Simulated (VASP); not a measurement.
# Atomic motion in the optical modes of TiS₃

TiS₃, monoclinic, space group P2₁/m (No. 11); a = 5.038 Å, b = 3.419 Å, c = 9.009 Å and β = 97.4°. Drawn are two of the zone-centre modes. The arrows give direction and relative size of each atom's displacement. Modes computed with r²SCAN in VASP, at the computed lattice constants.

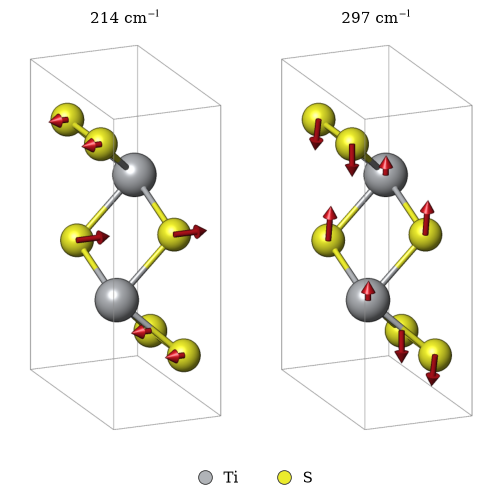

The mode at 214 cm⁻¹: S has 99 % of the kinetic energy. The mode at 297 cm⁻¹: S has 86 % of the kinetic energy.

Its layers are held together partly by dispersion forces, which r²SCAN leaves out, so spacings and soft modes between them are uncertain.

Run time: 23 min on 8 MPI ranks of AMD EPYC 9R45 (Zen 5), shared host (VASP, finite displacements, r2SCAN, TiS3, 8 atoms, k-mesh 4×6×4, cutoff 450 eV).
